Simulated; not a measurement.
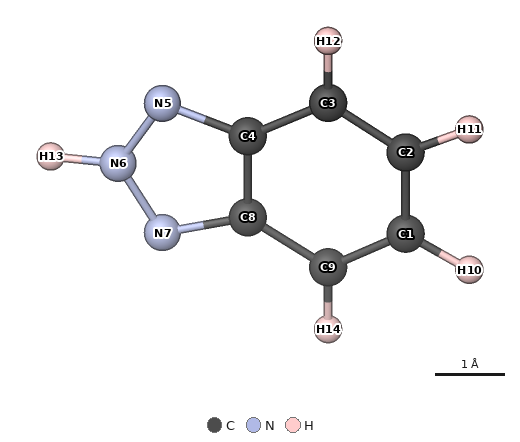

*The input geometry (ball-and-stick view, seen at a tilt; atoms are numbered from 1 in the order of the input).*

Bond lengths as drawn: C–C 1.37 to 1.42 Å, C–H 1.08 Å, C–N 1.34 Å, H–N 1.01 Å and N–N 1.31 Å.

**Molecular dynamics, with input and output: C$_{6}$H$_{5}$N$_{3}$ (part 1 of 2)**

The run: molecular dynamics of C$_{6}$H$_{5}$N$_{3}$, SMILES c1ccc2n[nH]nc2c1. Method and program: RKS r2SCAN-d3bjatm/def2-SVP.

The geometry comes from this level: PBE0-D4/def2-TZVP. Figures and captions count atoms from 1; the log counts them from 0 in places.

### What the program printed
```
Functional definition: r2SCAN
  name "r2SCAN"
  cite "Furness, Kaplan, Ning, Perdew & Sun, J. Phys. Chem. Lett. 11, 8208 (2020) doi:10.1021/acs.jpclett.0c02405"
  cite "Furness, Kaplan, Ning, Perdew & Sun, J. Phys. Chem. Lett. 11, 9248 (2020) doi:10.1021/acs.jpclett.0c03077"
  parent r2scan
  parameter k0 = 0.174
  parameter k1 = 0.065
  parameter a1 = 4.9479
  exchange = r2scan_x(k0 = k0, k1 = k1, a1 = a1)
  correlation = r2scan_c
1754 factors; their error is unknown
mean field evaluation 1: about -10749.6848 eV, gradient 5.7e1 eV
mean field evaluation 2: about -10742.0034 eV, gradient 7.9e1 eV
mean field evaluation 4: about -10758.4419 eV, gradient 4.7e0 eV
mean field evaluation 8: about -10758.5119 eV, gradient 1.8e-1 eV
mean field evaluation 16: about -10758.3776 eV, gradient 4.8e-3 eV
mean field -10758.37761795 eV, -395.3630851693 hartree, gradient 7.1e-5 eV, S^2 0.000000; 0 other end points of the search recorded, 0 dependent functions left out
the calculation of the forces begins
reference -10758.37762770 eV, -395.3630855276 hartree; 31, 31 occupied and 120, 120 virtual orbitals, 1754 factors
md step     0: t =     0.00 fs  T =   700.0 K  F+E_penalty+E_count = -10758.49513193 eV  E_kin = 1.085784 eV  conserved = -10757.40934794 eV  (32 SCF iters)
these checks for a lower state are left out or cut short: starts, cluster_reference, orbital_swaps, neighbouring_geometries, increment
1754 factors; their error is unknown
mean field -10758.36441435 eV, -395.3625999462 hartree, gradient 1.6e-5 eV, S^2 0.000000; 0 other end points of the search recorded, 0 dependent functions left out
the calculation of the forces begins
reference -10758.36442412 eV, -395.3626003052 hartree; 31, 31 occupied and 120, 120 virtual orbitals, 1754 factors
md step     1: t =     0.50 fs  T =   691.5 K  F+E_penalty+E_count = -10758.48191830 eV  E_kin = 1.072648 eV  conserved = -10757.40927042 eV  (35 SCF iters)
[... from here on the SCF iterations and repeated set-up lines of each step are left out, up to the last step ...]
md step     2: t =     1.00 fs  T =   672.2 K  F+E_penalty+E_count = -10758.45165271 eV  E_kin = 1.042588 eV  conserved = -10757.40906453 eV  (34 SCF iters)
md step     3: t =     1.50 fs  T =   643.9 K  F+E_penalty+E_count = -10758.40755184 eV  E_kin = 0.998758 eV  conserved = -10757.40879340 eV  (34 SCF iters)
md step     4: t =     2.00 fs  T =   609.5 K  F+E_penalty+E_count = -10758.35387489 eV  E_kin = 0.945346 eV  conserved = -10757.40852916 eV  (35 SCF iters)
md step     5: t =     2.50 fs  T =   571.5 K  F+E_penalty+E_count = -10758.29481981 eV  E_kin = 0.886501 eV  conserved = -10757.40831834 eV  (34 SCF iters)
md step     6: t =     3.00 fs  T =   532.3 K  F+E_penalty+E_count = -10758.23378889 eV  E_kin = 0.825619 eV  conserved = -10757.40816947 eV  (34 SCF iters)
md step     7: t =     3.50 fs  T =   493.3 K  F+E_penalty+E_count = -10758.17321261 eV  E_kin = 0.765146 eV  conserved = -10757.40806690 eV  (35 SCF iters)
md step     8: t =     4.00 fs  T =   455.7 K  F+E_penalty+E_count = -10758.11476677 eV  E_kin = 0.706778 eV  conserved = -10757.40798884 eV  (35 SCF iters)
md step     9: t =     4.50 fs  T =   420.2 K  F+E_penalty+E_count = -10758.05970489 eV  E_kin = 0.651785 eV  conserved = -10757.40792004 eV  (35 SCF iters)
md step    10: t =     5.00 fs  T =   387.6 K  F+E_penalty+E_count = -10758.00911512 eV  E_kin = 0.601263 eV  conserved = -10757.40785256 eV  (34 SCF iters)
md step    11: t =     5.50 fs  T =   358.6 K  F+E_penalty+E_count = -10757.96407356 eV  E_kin = 0.556292 eV  conserved = -10757.40778141 eV  (35 SCF iters)
md step    12: t =     6.00 fs  T =   334.0 K  F+E_penalty+E_count = -10757.92573560 eV  E_kin = 0.518031 eV  conserved = -10757.40770475 eV  (35 SCF iters)
md step    13: t =     6.50 fs  T =   314.4 K  F+E_penalty+E_count = -10757.89535363 eV  E_kin = 0.487723 eV  conserved = -10757.40763025 eV  (34 SCF iters)
md step    14: t =     7.00 fs  T =   300.8 K  F+E_penalty+E_count = -10757.87413011 eV  E_kin = 0.466548 eV  conserved = -10757.40758178 eV  (35 SCF iters)
md step    15: t =     7.50 fs  T =   293.5 K  F+E_penalty+E_count = -10757.86282687 eV  E_kin = 0.455232 eV  conserved = -10757.40759471 eV  (34 SCF iters)
md step    16: t =     8.00 fs  T =   292.4 K  F+E_penalty+E_count = -10757.86120969 eV  E_kin = 0.453511 eV  conserved = -10757.40769859 eV  (35 SCF iters)
md step    17: t =     8.50 fs  T =   296.4 K  F+E_penalty+E_count = -10757.86760386 eV  E_kin = 0.459710 eV  conserved = -10757.40789368 eV  (35 SCF iters)
md step    18: t =     9.00 fs  T =   303.5 K  F+E_penalty+E_count = -10757.87890821 eV  E_kin = 0.470768 eV  conserved = -10757.40814025 eV  (55 SCF iters)
md step    19: t =     9.50 fs  T =   311.3 K  F+E_penalty+E_count = -10757.89123061 eV  E_kin = 0.482862 eV  conserved = -10757.40836822 eV  (34 SCF iters)
md step    20: t =    10.00 fs  T =   317.5 K  F+E_penalty+E_count = -10757.90097157 eV  E_kin = 0.492464 eV  conserved = -10757.40850788 eV  (35 SCF iters)
md step    21: t =    10.50 fs  T =   320.6 K  F+E_penalty+E_count = -10757.90588916 eV  E_kin = 0.497364 eV  conserved = -10757.40852494 eV  (35 SCF iters)
md step    22: t =    11.00 fs  T =   320.5 K  F+E_penalty+E_count = -10757.90563453 eV  E_kin = 0.497199 eV  conserved = -10757.40843595 eV  (35 SCF iters)
md step    23: t =    11.50 fs  T =   318.0 K  F+E_penalty+E_count = -10757.90150508 eV  E_kin = 0.493205 eV  conserved = -10757.40829982 eV  (35 SCF iters)
md step    24: t =    12.00 fs  T =   314.2 K  F+E_penalty+E_count = -10757.89555318 eV  E_kin = 0.487367 eV  conserved = -10757.40818616 eV  (36 SCF iters)
md step    25: t =    12.50 fs  T =   310.3 K  F+E_penalty+E_count = -10757.88951906 eV  E_kin = 0.481377 eV  conserved = -10757.40814197 eV  (36 SCF iters)
md step    26: t =    13.00 fs  T =   306.8 K  F+E_penalty+E_count = -10757.88410920 eV  E_kin = 0.475939 eV  conserved = -10757.40817055 eV  (36 SCF iters)
md step    27: t =    13.50 fs  T =   303.5 K  F+E_penalty+E_count = -10757.87892610 eV  E_kin = 0.470689 eV  conserved = -10757.40823708 eV  (36 SCF iters)
md step    28: t =    14.00 fs  T =   299.6 K  F+E_penalty+E_count = -10757.87298413 eV  E_kin = 0.464693 eV  conserved = -10757.40829073 eV  (36 SCF iters)
md step    29: t =    14.50 fs  T =   294.7 K  F+E_penalty+E_count = -10757.86548176 eV  E_kin = 0.457192 eV  conserved = -10757.40828933 eV  (36 SCF iters)
md step    30: t =    15.00 fs  T =   289.0 K  F+E_penalty+E_count = -10757.85645289 eV  E_kin = 0.448236 eV  conserved = -10757.40821675 eV  (36 SCF iters)
md step    31: t =    15.50 fs  T =   283.0 K  F+E_penalty+E_count = -10757.84703790 eV  E_kin = 0.438953 eV  conserved = -10757.40808473 eV  (36 SCF iters)
md step    32: t =    16.00 fs  T =   278.1 K  F+E_penalty+E_count = -10757.83930177 eV  E_kin = 0.431372 eV  conserved = -10757.40792968 eV  (36 SCF iters)
md step    33: t =    16.50 fs  T =   275.8 K  F+E_penalty+E_count = -10757.83566717 eV  E_kin = 0.427868 eV  conserved = -10757.40779965 eV  (37 SCF iters)
md step    34: t =    17.00 fs  T =   277.5 K  F+E_penalty+E_count = -10757.83816736 eV  E_kin = 0.430431 eV  conserved = -10757.40773599 eV  (36 SCF iters)
md step    35: t =    17.50 fs  T =   283.7 K  F+E_penalty+E_count = -10757.84780097 eV  E_kin = 0.440043 eV  conserved = -10757.40775760 eV  (35 SCF iters)
md step    36: t =    18.00 fs  T =   294.2 K  F+E_penalty+E_count = -10757.86423219 eV  E_kin = 0.456376 eV  conserved = -10757.40785616 eV  (35 SCF iters)
md step    37: t =    18.50 fs  T =   308.1 K  F+E_penalty+E_count = -10757.88591091 eV  E_kin = 0.477906 eV  conserved = -10757.40800460 eV  (35 SCF iters)
md step    38: t =    19.00 fs  T =   323.8 K  F+E_penalty+E_count = -10757.91049216 eV  E_kin = 0.502322 eV  conserved = -10757.40816999 eV  (35 SCF iters)
md step    39: t =    19.50 fs  T =   339.8 K  F+E_penalty+E_count = -10757.93536387 eV  E_kin = 0.527044 eV  conserved = -10757.40831984 eV  (35 SCF iters)
md step    40: t =    20.00 fs  T =   354.4 K  F+E_penalty+E_count = -10757.95816456 eV  E_kin = 0.549739 eV  conserved = -10757.40842584 eV  (36 SCF iters)
md step    41: t =    20.50 fs  T =   366.7 K  F+E_penalty+E_count = -10757.97723013 eV  E_kin = 0.568762 eV  conserved = -10757.40846843 eV  (36 SCF iters)
md step    42: t =    21.00 fs  T =   376.1 K  F+E_penalty+E_count = -10757.99188264 eV  E_kin = 0.583436 eV  conserved = -10757.40844704 eV  (36 SCF iters)
md step    43: t =    21.50 fs  T =   383.0 K  F+E_penalty+E_count = -10758.00241301 eV  E_kin = 0.594025 eV  conserved = -10757.40838781 eV  (36 SCF iters)
md step    44: t =    22.00 fs  T =   387.7 K  F+E_penalty+E_count = -10758.00967056 eV  E_kin = 0.601335 eV  conserved = -10757.40833515 eV  (36 SCF iters)
md step    45: t =    22.50 fs  T =   390.7 K  F+E_penalty+E_count = -10758.01439324 eV  E_kin = 0.606064 eV  conserved = -10757.40832910 eV  (36 SCF iters)
md step    46: t =    23.00 fs  T =   392.1 K  F+E_penalty+E_count = -10758.01662161 eV  E_kin = 0.608243 eV  conserved = -10757.40837868 eV  (36 SCF iters)
md step    47: t =    23.50 fs  T =   391.4 K  F+E_penalty+E_count = -10758.01556791 eV  E_kin = 0.607112 eV  conserved = -10757.40845602 eV  (35 SCF iters)
md step    48: t =    24.00 fs  T =   387.8 K  F+E_penalty+E_count = -10758.01005474 eV  E_kin = 0.601546 eV  conserved = -10757.40850894 eV  (35 SCF iters)
md step    49: t =    24.50 fs  T =   380.9 K  F+E_penalty+E_count = -10757.99930222 eV  E_kin = 0.590810 eV  conserved = -10757.40849238 eV  (56 SCF iters)
these checks for a lower state are left out or cut short: starts, cluster_reference, orbital_swaps, neighbouring_geometries, increment
1754 factors; their error is unknown
mean field -10757.86541764 eV, -395.3442621551 hartree, gradient 2.5e-5 eV, S^2 0.000000; 0 other end points of the search recorded, 0 dependent functions left out
the calculation of the forces begins
reference -10757.86542735 eV, -395.3442625120 hartree; 31, 31 occupied and 120, 120 virtual orbitals, 1754 factors
1754 factors; their error is unknown
mean field evaluation 448: about -10757.8654 eV, gradient 2.4e-2 eV
mean field -10757.86541764 eV, -395.3442621551 hartree, gradient 2.6e-5 eV, S^2 0.000000; 1 other end points of the search recorded, 0 dependent functions left out
the calculation of the forces begins
reference -10757.86542735 eV, -395.3442625120 hartree; 31, 31 occupied and 120, 120 virtual orbitals, 1754 factors
md step    50: t =    25.00 fs  T =   370.8 K  F+E_penalty+E_count = -10757.98360223 eV  E_kin = 0.575206 eV  conserved = -10757.40839604 eV  (56 SCF iters)
```

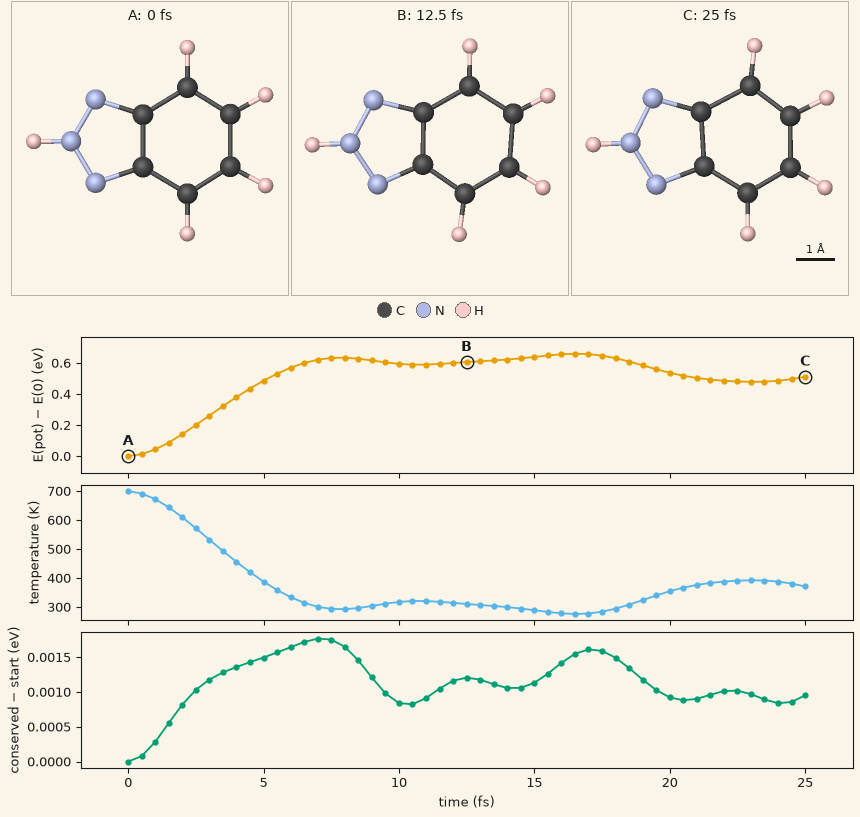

*Frames of the molecular dynamics (ball-and-stick, seen on its broad side) above the curves, on which the letters mark them.*

The trajectory kept here has 51 frames over 25 fs. The temperature starts at 700 K, ranges from 276 to 700 K and averages 333 K over the second half. The potential energy ends 0.512 eV above its first value. The conserved quantity stays within 0.0018 eV. After an unweighted best fit of the last frame on the first, the root-mean-square displacement is 0.14 Å, and C8 has moved furthest (0.23 Å).

```
Total energy: -10757.98361194 eV, -395.3486057156 hartree
Atom 0 at    -0.205317    -1.859934    -0.372750 Å, force     0.365868    -0.600037    -0.038597 eV/Å
Atom 1 at     1.109955    -1.492247    -0.048479 Å, force     1.960124    -0.281186    -0.357565 eV/Å
Atom 2 at     1.600547    -0.222575     0.205825 Å, force    -1.862142     1.791343     0.348303 eV/Å
Atom 3 at     0.559868     0.856001     0.239235 Å, force     0.129160    -2.517091    -0.735635 eV/Å
Atom 4 at     0.469449     2.119092     0.714144 Å, force    -0.760702    -0.633002    -0.588398 eV/Å
Atom 5 at    -0.831188     2.383189     0.505416 Å, force     0.214557    -0.031277    -0.321612 eV/Å
Atom 6 at    -1.640160     1.496093    -0.058455 Å, force     1.799401    -0.578798     0.251636 eV/Å
Atom 7 at    -0.768614     0.438807    -0.256968 Å, force    -0.214991     1.634824     1.539858 eV/Å
Atom 8 at    -1.139775    -0.894109    -0.492230 Å, force    -1.954148     0.066540    -0.634548 eV/Å
Atom 9 at    -0.469764    -2.910359    -0.552110 Å, force     0.163496     0.148385     0.122475 eV/Å
Atom 10 at     1.861508    -2.287093    -0.111882 Å, force     0.051742    -0.066948     0.229336 eV/Å
Atom 11 at     2.666728    -0.044965     0.410615 Å, force    -0.339627     0.027574     0.053628 eV/Å
Atom 12 at    -1.201467     3.282576     0.768535 Å, force    -0.086231     0.450701     0.116128 eV/Å
Atom 13 at    -2.190147    -1.198432    -0.706348 Å, force     0.533494     0.588970     0.014992 eV/Å
Dipole moment:    -0.044501    -0.052189     0.026510 e Å
```

### Trajectory as extended XYZ (Å, eV, eV/Å), 15 of the 51 frames kept, from step=0 to step=50
```
14
Properties=species:S:1:pos:R:3:forces:R:3 step=0 time_fs=0.0 energy=-10758.49513 temperature=700.0
C    -0.1448   -1.8119   -0.4728    0.2626  -0.2735  -0.0077
C     1.1772   -1.4606   -0.0909   -0.0627  -0.3599  -0.1016
C     1.5095   -0.1906    0.2922    0.1496   0.3002   0.1067
C     0.4750    0.7614    0.2916    0.3251  -0.0022   0.0723
N     0.4863    2.0672    0.6115    0.5793   0.3330   0.2107
N    -0.7609    2.4117    0.4155   -0.0512   0.1620   0.0281
N    -1.6146    1.5090    0.0046   -0.6835  -0.0026  -0.1540
C    -0.8448    0.4107   -0.0896   -0.2735  -0.1613  -0.1007
C    -1.1650   -0.9013   -0.4803   -0.3014   0.1803  -0.0234
H    -0.3423   -2.8364   -0.7661   -0.0610  -0.3474  -0.0981
H     1.9407   -2.2298   -0.1067    0.2538  -0.2637  -0.0071
H     2.5170    0.0783    0.5835    0.3246   0.1057   0.0984
H    -1.0602    3.3604    0.5789   -0.1260   0.3993   0.0688
H    -2.1732   -1.1681   -0.7713   -0.3359  -0.0699  -0.0923
14
Properties=species:S:1:pos:R:3:forces:R:3 step=4 time_fs=2.0 energy=-10758.35388 temperature=609.5
C    -0.1477   -1.8001   -0.4615   -0.1536  -0.8737  -0.2275
C     1.1832   -1.4785   -0.0946   -0.4764   0.5804   0.1976
C     1.5188   -0.2021    0.2768   -0.1906   0.9032   0.2381
C     0.4901    0.7737    0.2823    0.1903  -1.1180  -0.0782
N     0.4713    2.0639    0.6104    0.9093   1.1400   0.6039
N    -0.7876    2.3957    0.4343    0.8320   1.8049   0.1894
N    -1.6050    1.5215   -0.0122   -1.1682  -1.8382  -0.3206
C    -0.8209    0.3965   -0.0862   -0.9971   1.6226  -0.2325
C    -1.1684   -0.8844   -0.4770   -0.8711  -0.3586  -0.3184
H    -0.3876   -2.8240   -0.7297    0.0784  -0.3682  -0.1117
H     1.9425   -2.2300   -0.0394    0.4924  -0.7703  -0.1570
H     2.5036    0.0964    0.6002    0.5865  -0.0649   0.0778
H    -1.0804    3.3739    0.5652    0.1474  -0.4790   0.0026
H    -2.2198   -1.0867   -0.7685    0.6208  -0.1802   0.1365
14
Properties=species:S:1:pos:R:3:forces:R:3 step=7 time_fs=3.5 energy=-10758.17321 temperature=493.3
C    -0.1502   -1.7930   -0.4535   -0.5388  -1.4619  -0.4172
C     1.1869   -1.4910   -0.0970   -0.1707   0.6126   0.4221
C     1.5254   -0.2089    0.2658    0.0828   1.2900   0.4555
C     0.5018    0.7807    0.2752    0.0089  -1.6009  -0.1358
N     0.4616    2.0634    0.6107    1.0812   1.5546   0.8549
N    -0.8062    2.3866    0.4487    1.5600   2.3987   0.1956
N    -1.5999    1.5279   -0.0254   -1.4979  -2.8599  -0.4014
C    -0.8050    0.3890   -0.0841   -1.3848   2.6011  -0.3753
C    -1.1726   -0.8724   -0.4751   -0.8604  -0.6818  -0.4208
H    -0.4199   -2.8237   -0.7052    0.2382  -0.1043  -0.0521
H     1.9551   -2.2478    0.0074    0.0523  -0.4701  -0.2850
H     2.5073    0.1087    0.6145    0.3138  -0.2906  -0.0818
H    -1.0926    3.3747    0.5553    0.1968  -0.6410   0.0507
H    -2.2417   -1.0300   -0.7637    0.9187  -0.3465   0.1906
```

Run time: the run behind this (14 atoms in its input) took 4.2 min (wall time) on 2 threads of AMD EPYC 7R13. The command was `dft run in.yaml --threads 2 --pin off --events-out ev --progress --plain --max-ram 32768MiB --backend cpu`. The host was shared, so the time is rough. The program was a development build.
